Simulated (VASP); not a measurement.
## CaZn2Sb2: cell size against the level of theory

Aim: relax CaZn2Sb2 at several levels and hold each cell against experiment. The levels: PBEsol, LDA, PBE, r2SCAN and PBEsol + D3(BJ). LASPH is on for some levels and off for others; the table marks which. The start is a cell from a database of measured crystal structures.

Calculated with VASP 6.6.1; PBEsol; plane waves and PAW (Ca_sv, Zn, Sb), in the first sound run; inputs show where later runs differ.

The experiments to compare with:

For CaZn2Sb2, trigonal CaAl2Si2 type (flux-grown crystal, 173 K), “Properties of single crystalline AZn2Sb2 (A=Ca,Eu,Yb)” (2012, arxiv:1202.4004) gives, by single crystal x-ray diffraction: lattice constant a 4.4344 ± 0.0004 Å; lattice constant c 7.449 ± 0.001 Å.

Report form: the programs' logs are mostly left out.

## 1. Starting point

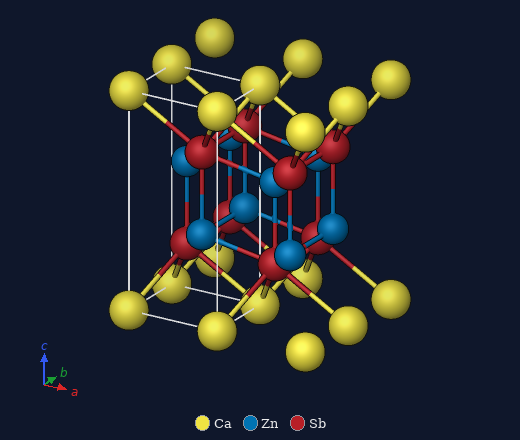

The starting structure, seen slightly off an axis (calcium yellow, zinc blue, antimony red). 2×2×1 cells are drawn. Bonds to atoms that aren't drawn are left out. Some periodic images of atoms are drawn too.

## 2. Relaxation with PBEsol

The start need not lie at this functional's minimum. ISIF = 3 frees volume, shape and positions, and EDIFFG sets the threshold on forces and stress at which the search stops. PBEsol restores the gradient expansion of exchange and is tuned for the cells of solids.

INCAR

```
SYSTEM = CaZn2Sb2
PREC = Accurate
ENCUT = 520
EDIFF = 1E-06
NELM = 100
ISMEAR = -1
SIGMA = 0.05
LREAL = .FALSE.
ALGO = Normal
GGA = PS
NBANDS = 28
LORBIT = 11
LWAVE = .FALSE.
LCHARG = .FALSE.
KPAR = 2
IBRION = 2
NSW = 60
ISIF = 3
EDIFFG = -0.01
```

POSCAR

```
CaZn2Sb2
1.0
    4.4410000000      0.0000000000      0.0000000000
   -2.2205000000      3.8460188182      0.0000000000
    0.0000000000      0.0000000000      7.4640000000
Ca Zn Sb
1 2 2
Direct
    0.0000000000      0.0000000000      0.0000000000
    0.3333333333      0.6666666667      0.6307000000
    0.6666666667      0.3333333333      0.3693000000
    0.3333333333      0.6666666667      0.2571000000
    0.6666666667      0.3333333333      0.7429000000
```

KPOINTS

```
Automatic mesh
0
Gamma
5 5 3
0 0 0
```

PAW data sets: Ca_sv, Zn and Sb (PBE family, release 64).

Started as:

```console
$ mpirun -np 2 vasp_std
```

Run time: 2.2 min. Hardware: 2 MPI ranks of AMD EPYC 9R45, shared host; peak memory 0.53 GiB; 4.4 min of CPU time.

The k-mesh is coarse for a metal. The PAW data sets were made with PBE, which is usual practice but a small mismatch for other functionals. The run keeps the 12 symmetry operations of its start, so it cannot find a distortion of lower symmetry.

The steps of the relaxation:

```csv
step,energy less that of the first step (eV),largest force (eV/Å),pressure (GPa),volume (Å³)
1,0.0000,0.0818,-1.12,127.49
2,-0.0151,0.0551,0.22,124.23
3,-0.0151,0.0502,0.14,124.34
4,-0.0173,0.0532,0.08,124.49
5,-0.0183,0.0709,-0.03,124.67
6,-0.0183,0.0693,0.00,124.65
7,-0.0190,0.0497,-0.06,124.68
8,-0.0194,0.0284,-0.12,124.72
9,-0.0197,0.0209,0.07,124.20
10,-0.0197,0.0216,0.05,124.25
11,-0.0199,0.0124,0.02,124.31
12,-0.0199,0.0108,0.01,124.36
13,-0.0199,0.0117,0.01,124.47
14,-0.0199,0.0100,0.04,124.40
15,-0.0199,0.0062,-0.08,124.63
16,-0.0200,0.0050,-0.01,124.51
```

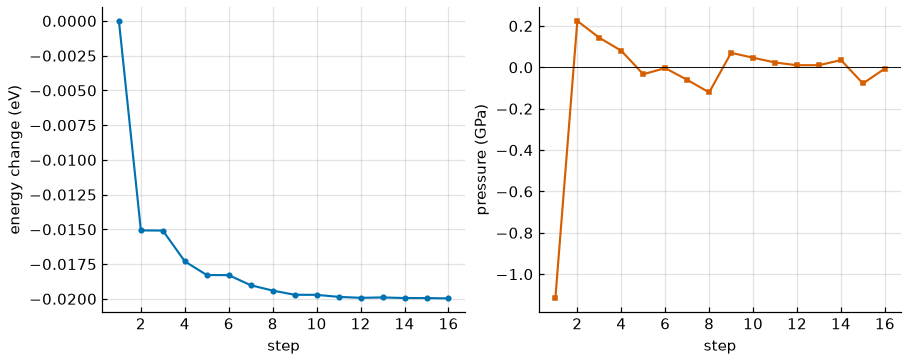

Energy and pressure along the relaxation.

```csv
"conventional cell, symmetrised",before,after,change
a (Å),4.441,4.446,+0.1 %
b (Å),4.441,4.446,+0.1 %
c (Å),7.464,7.272,-2.6 %
volume (Å³/atom),25.50,24.90,-2.3 %
```

The atoms that moved most (Å, as changes of fractional coordinates times the final cell):

```csv
atom,dx,dy,dz,length
Zn3,0.000,0.000,-0.026,0.026
Zn2,0.000,0.000,0.026,0.026
```

Final coordinates:

```xyz
5
Lattice="4.4465 0.0000 0.0000 -2.2232 3.8508 0.0000 0.0000 0.0000 7.2718" Properties=species:S:1:pos:R:3 pbc="T T T"
Ca    0.0000    0.0000    0.0000
Zn    0.0000    2.5672    4.6128
Zn    2.2232    1.2836    2.6591
Sb    0.0000    2.5672    1.8651
Sb    2.2232    1.2836    5.4068
```

This step gave:

```
electrons                       : 44
bands                           : 28
irreducible k-points            : 12
symmetry operations             : 12
free energy (TOTEN)             : -16.55 eV
energy at zero smearing         : -16.55 eV
Fermi energy                    : 4.707 eV
pressure                        : -0.005714 GPa
metallic                        : yes
SCF cycles over all ionic steps : 102
```

It ends with a largest force of 0.005 eV/Å and a pressure of -0.01 GPa. The volume lies -2.3 % from that of the database's start, which holds the thermal and zero-point expansion of its experiment. The conventional cell has a = 4.446 and c = 7.272 Å.

## 3. Relaxation with LDA

This step: LDA; plane waves and PAW (Ca_sv, Zn, Sb) (VASP 6.6.1).

LDA, the lowest rung, knows the local density alone.

Edit INCAR of step 2 so:

```diff
@@ -9,3 +9,3 @@
 ALGO = Normal
-GGA = PS
+GGA = CA
 NBANDS = 28
```

POSCAR is that of step 2.

KPOINTS is that of step 2.

Started as:

```console
$ mpirun -np 2 vasp_std
```

Elapsed: 88 s, on 2 MPI ranks; peak memory 0.45 GiB.

The PAW data sets were made with PBE, though LDA sets exist; this is a small mismatch.

The steps of the relaxation:

```csv
step,energy less that of the first step (eV),largest force (eV/Å),pressure (GPa),volume (Å³)
1,0.0000,0.1531,-2.93,127.49
2,-0.0694,0.1650,0.71,119.07
3,-0.0722,0.1069,0.06,120.37
4,-0.0756,0.0888,0.03,120.30
5,-0.0783,0.0845,0.00,120.17
6,-0.0796,0.0487,-0.08,120.15
7,-0.0797,0.0330,-0.09,120.14
8,-0.0800,0.0217,0.08,119.78
9,-0.0800,0.0210,0.10,119.76
10,-0.0802,0.0144,0.05,119.83
11,-0.0804,0.0034,0.03,119.96
```

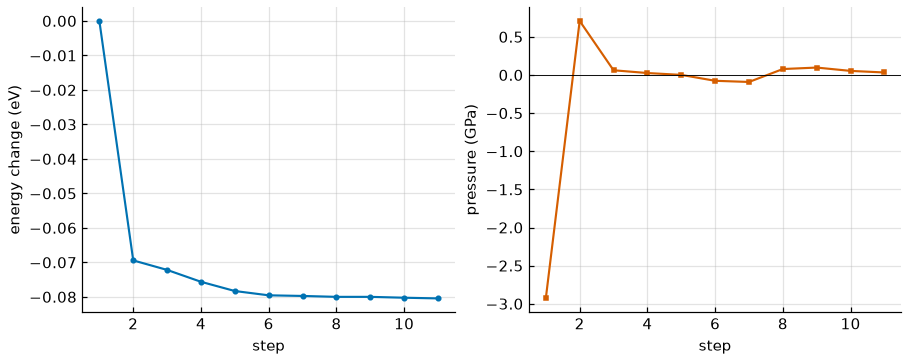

Energy and pressure along the relaxation.

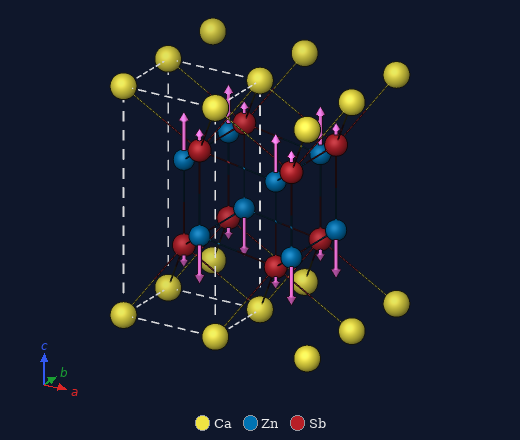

Displacements in the relaxation, exaggerated, measured against the changing cell; the longest in the cell stands for 0.03 Å. Bonds to atoms that aren't drawn are left out. 2×2×1 cells are drawn. Some periodic images of atoms are drawn too.

```csv
"conventional cell, symmetrised",before,after,change
a (Å),4.441,4.395,-1.0 %
b (Å),4.441,4.395,-1.0 %
c (Å),7.464,7.172,-3.9 %
volume (Å³/atom),25.50,23.99,-5.9 %
```

The atoms that moved most (Å, as changes of fractional coordinates times the final cell):

```csv
atom,dx,dy,dz,length
Zn2,0.000,0.000,0.032,0.032
Zn3,0.000,0.000,-0.032,0.032
Sb4,0.000,0.000,-0.011,0.011
Sb5,0.000,0.000,0.011,0.011
```

Final coordinates:

```xyz
5
Lattice="4.3949 0.0000 0.0000 -2.1974 3.8061 0.0000 0.0000 0.0000 7.1716" Properties=species:S:1:pos:R:3 pbc="T T T"
Ca    0.0000    0.0000    0.0000
Zn    0.0000    2.5374    4.5556
Zn    2.1974    1.2687    2.6160
Sb    0.0000    2.5374    1.8332
Sb    2.1974    1.2687    5.3385
```

Numbers from this step:

```yaml
free_energy_toten: -17.91 eV
energy_at_zero_smearing: -17.90 eV
fermi_energy: 4.874 eV
pressure: 0.03291 GPa
scf_cycles_over_all_ionic_steps: 74
```

It ends at 23.99 Å³/atom, -5.9 % from the start, with 0.03 GPa left. The conventional cell has a = 4.395 and c = 7.172 Å.

## 4. Relaxation with PBE

This step: PBE; plane waves and PAW (Ca_sv, Zn, Sb) (VASP 6.6.1).

PBE, the usual starting point, adds the gradient of the density.

Edit INCAR of step 3 so:

```diff
@@ -9,3 +9,3 @@
 ALGO = Normal
-GGA = CA
+GGA = PE
 NBANDS = 28
```

POSCAR is that of step 3.

KPOINTS is that of step 3.

Started as:

```console
$ mpirun -np 2 vasp_std
```

Elapsed: 2 min, on 2 MPI ranks; peak memory 0.54 GiB; 4 min of CPU time.

Step by step:

```csv
step,energy less that of the first step (eV),largest force (eV/Å),pressure (GPa),volume (Å³)
1,0.0000,0.0598,1.49,127.49
2,-0.0223,0.0402,-0.22,131.91
3,-0.0224,0.0355,-0.14,131.67
4,-0.0244,0.0469,-0.08,131.51
5,-0.0251,0.0630,-0.03,131.35
6,-0.0251,0.0617,-0.02,131.36
7,-0.0256,0.0512,0.02,131.25
8,-0.0260,0.0365,0.07,131.10
9,-0.0263,0.0206,0.12,130.79
10,-0.0264,0.0330,-0.07,131.30
11,-0.0264,0.0284,0.03,131.11
12,-0.0264,0.0298,-0.04,131.17
13,-0.0264,0.0291,-0.01,131.14
14,-0.0265,0.0143,0.00,131.16
15,-0.0266,0.0060,-0.01,131.17
```

```csv
"conventional cell, symmetrised",before,after,change
a (Å),4.441,4.522,+1.8 %
b (Å),4.441,4.522,+1.8 %
c (Å),7.464,7.407,-0.8 %
volume (Å³/atom),25.50,26.23,+2.9 %
```

The atoms that moved most (Å, as changes of fractional coordinates times the final cell):

```csv
atom,dx,dy,dz,length
Zn2,0.000,0.000,0.028,0.028
Zn3,0.000,0.000,-0.028,0.028
```

Final coordinates:

```
Ca Zn Sb
1.0
     4.52195    0.00000    0.00000
    -2.26098    3.91613    0.00000
     0.00000    0.00000    7.40696
Ca Zn Sb
1 2 2
Cartesian
  0.0000 0.0000 0.0000
  0.0000 2.6108 4.6992
  2.2610 1.3054 2.7078
  0.0000 2.6108 1.9029
  2.2610 1.3054 5.5040
```

It ends at 26.23 Å³/atom, +2.9 % from the start, with -0.01 GPa left. The conventional cell has a = 4.522 and c = 7.407 Å.

## 5. Relaxation with r2SCAN

This step: r2SCAN; plane waves and PAW (Ca_sv, Zn, Sb) (VASP 6.6.1).

r2SCAN adds the kinetic-energy density, costs more than a GGA and is run with LASPH.

Edit INCAR of step 4 so:

```diff
@@ -9,3 +9,4 @@
 ALGO = Normal
-GGA = PE
+METAGGA = R2SCAN
+LASPH = .TRUE.
 NBANDS = 28
```

POSCAR is that of step 4.

KPOINTS is that of step 4.

Started as:

```console
$ mpirun -np 2 vasp_std
```

The job ended after 5 min (2 MPI ranks; peak memory 0.58 GiB).

The gap is read on the k-mesh alone, so it is an upper bound where the band edges lie off the mesh. The gap is under twice the smearing width, so the edge states are partly filled and the run can't tell a small gap from a semimetal.

Relaxation path:

```csv
step,energy less that of the first step (eV),largest force (eV/Å),pressure (GPa),volume (Å³)
1,0.0000,0.0722,0.11,127.49
2,-0.0008,0.0446,0.00,127.80
3,-0.0009,0.0201,-0.10,128.09
4,-0.0009,0.0267,-0.07,128.01
5,-0.0011,0.0066,0.03,127.83
6,-0.0011,0.0068,0.02,127.83
7,-0.0011,0.0044,0.01,127.87
```

```csv
"conventional cell, symmetrised",before,after,change
a (Å),4.441,4.451,+0.2 %
b (Å),4.441,4.451,+0.2 %
c (Å),7.464,7.454,-0.1 %
volume (Å³/atom),25.50,25.57,+0.3 %
```

The relaxed structure:

```
Ca Zn Sb
1.0
     4.45058    0.00000    0.00000
    -2.22529    3.85431    0.00000
     0.00000    0.00000    7.45438
Ca Zn Sb
1 2 2
Direct
  0.00000 0.00000 0.00000
  0.33333 0.66667 0.63044
  0.66667 0.33333 0.36956
  0.33333 0.66667 0.25825
  0.66667 0.33333 0.74175
```

It ends at 25.57 Å³/atom, +0.3 % from the start, with 0.01 GPa left. The conventional cell has a = 4.451 and c = 7.454 Å.

## 6. Relaxation with PBEsol + D3(BJ)

This step: PBEsol with D3(BJ); plane waves and PAW (Ca_sv, Zn, Sb) (VASP 6.6.1).

A dispersion term adds the long-range attraction that semilocal functionals lack. D3 with Becke-Johnson damping keeps a finite attraction at short range.

Edit INCAR of step 5 so:

```diff
@@ -9,4 +9,4 @@
 ALGO = Normal
-METAGGA = R2SCAN
-LASPH = .TRUE.
+GGA = PS
+IVDW = 12
 NBANDS = 28
```

POSCAR is that of step 5.

KPOINTS is that of step 5.

Started as:

```console
$ mpirun -np 2 vasp_std
```

The job ended after 2.1 min (2 MPI ranks; peak memory 0.55 GiB).

It ends at 23.67 Å³/atom, -7.2 % from the start, with 0.05 GPa left. The conventional cell has a = 4.380 and c = 7.124 Å. Against plain PBEsol, the dispersion term moves a by -1.5 % and c by -2.0 %.

## 7. The cells as a table

This step: relaxed cells at several levels; plane waves and PAW (VASP 6.6.1).

Derived from the runs above.

Lengths are those of the conventional cell; cost is the wall time of each run, as given at its step, times its ranks, without the set-up around it; LASPH differs between rows, which moves results and costs too. Results by level, by row:

```csv
level,volume (Å³/atom),change from the start (%),a (Å),c (Å),cost (core minutes),LASPH
PBEsol,24.9,-2.3,4.446,7.272,4.43,off
LDA,23.99,-5.9,4.395,7.172,2.93,off
PBE,26.23,2.9,4.522,7.407,4,off
r2SCAN,25.57,0.3,4.451,7.454,10,on
PBEsol + D3(BJ),23.67,-7.2,4.38,7.124,4.2,off
```

## 8. What came out

```json
{
 "volume, PBEsol": "24.90 Å³/atom",
 "volume, LDA": "23.99 Å³/atom",
 "volume, PBE": "26.23 Å³/atom",
 "volume, r2SCAN": "25.57 Å³/atom",
 "volume, PBEsol + D3(BJ)": "23.67 Å³/atom"
}
```

**Reading.** For CaZn2Sb2 the levels give volumes between 23.67 Å³/atom (PBEsol + D3(BJ)) and 26.23 Å³/atom (PBE), a spread of 10.8 %, while the cost of the finished runs spans a factor of 3.4. Within 1 % of experiment on every length: r2SCAN. The nearest is r2SCAN. Thermal and zero-point expansion, often some tenths of a per cent in length, bear on this order: with the measured lengths lowered by an assumed 0.4 % the nearest is still r2SCAN. The costs hold the number of ionic steps as well as the price of the functional. Adding D3(BJ) to PBEsol changes the volume by -4.9 % (a by -1.5 % and c by -2.0 %). Within 0.02 Å all end in space group P-3m1; the runs can't lower the symmetry of the start. The k-sampling is coarse for a metal, so the Fermi level, pressures and the shape of the cell carry errors. LASPH is on for some levels and off for others, so differences between them are not the functional's alone. Each is a single relaxation on the plane waves of the start cell, so larger changes of volume carry a basis-set error that was not tested here.

Computed beside measured:

| quantity | measured | PBEsol | LDA | PBE | r2SCAN | PBEsol + D3(BJ) |
| --- | --- | --- | --- | --- | --- | --- |
| lattice constant a (Å) | 4.4344 | 4.446 (+0.3 %) | 4.395 (-0.9 %) | 4.522 (+2.0 %) | 4.451 (+0.4 %) | 4.380 (-1.2 %) |
| lattice constant c (Å) | 7.449 | 7.272 (-2.4 %) | 7.172 (-3.7 %) | 7.407 (-0.6 %) | 7.454 (+0.1 %) | 7.124 (-4.4 %) |

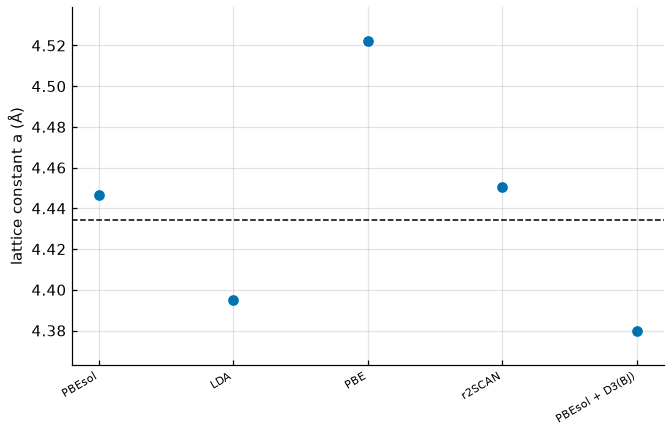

The lattice constant a by level; the dashed line is the measured value.

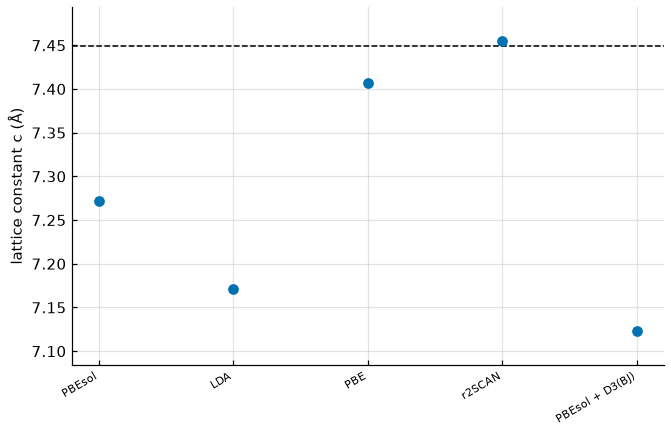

The lattice constant c by level; the dashed line is the measured value.

Measured values from arxiv:1202.4004 (2012).

Verdict: For the lattice constant a, of the levels listed nearest comes PBEsol (+0.3 %, good agreement) and farthest PBE (+2.0 %, a clear miss). For the lattice constant c, of the levels listed nearest comes r2SCAN (+0.1 %, good agreement) and farthest PBEsol + D3(BJ) (-4.4 %, a clear miss). The grades are ours: good and fair within 0.7 and 1.5 % for the lattice constant a and 0.8 and 2 % for the lattice constant c. Zero-point motion and thermal expansion (measured at up to 173 K) are not in the computed lattice constants.

[Lines on the potential files, build, host, timing and source positions are cut from VASP's logs without a mark.]

[Logs are printed without paths, hosts, clocks, repeated set-up lines and the standing remarks that a program may print on its own settings, such as how far it seeks lower states.]

[Hosts, paths, dates, database ids (printed as entryN), source tags and the programs' standing remarks are cut or masked in the printed files.]

[A measured line is paired with the nearest computed mode of its activity, which favours agreement.]

[In band tables of VASP the shares of atoms and orbitals are scaled to a sum of 1 inside the atoms' spheres.]
